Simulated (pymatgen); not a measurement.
# Replacing Nb by V in Nb₃B₂: what the powder lines tell

Nb₃B₂, tetragonal, space group P4/mbm (No. 127), a = 6.233 Å and c = 3.311 Å (computed by DFT). Kinematic patterns for neutrons of 2.0775 Å, with 40 % of the Nb atoms replaced at random by V. Each pattern is scaled to its strongest line.

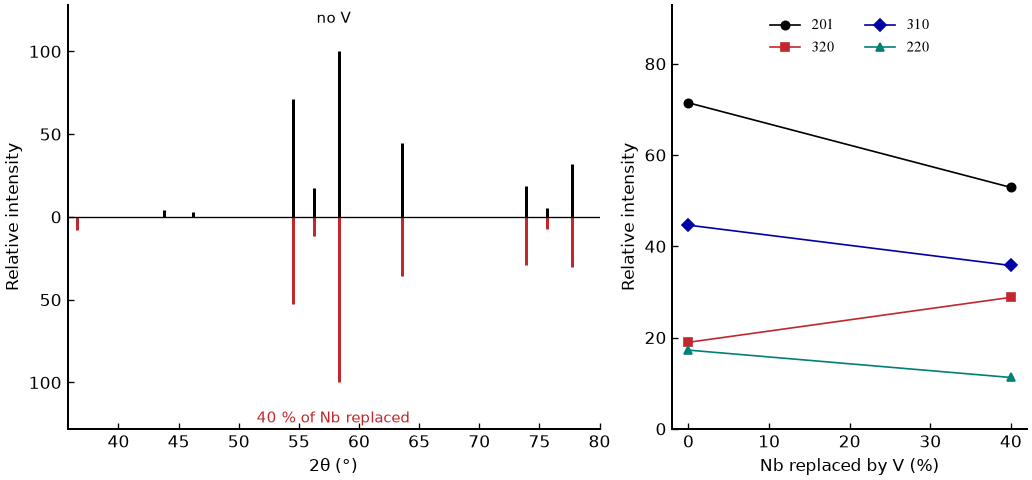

(201) at 54.48° changes most, from 71 % of the strongest line to 53 %. The cell was kept fixed, so the lines stay where they are; in a real solid solution the lattice constants would change too and shift them. Whether Nb₃B₂ takes this structure at room conditions isn't tested here.

Measured cost of the runs behind these results (pymatgen, neutron powder pattern, Nb3B2): 2 runs, 1.4 s each, on 1 thread of Arm Neoverse V1, shared host.
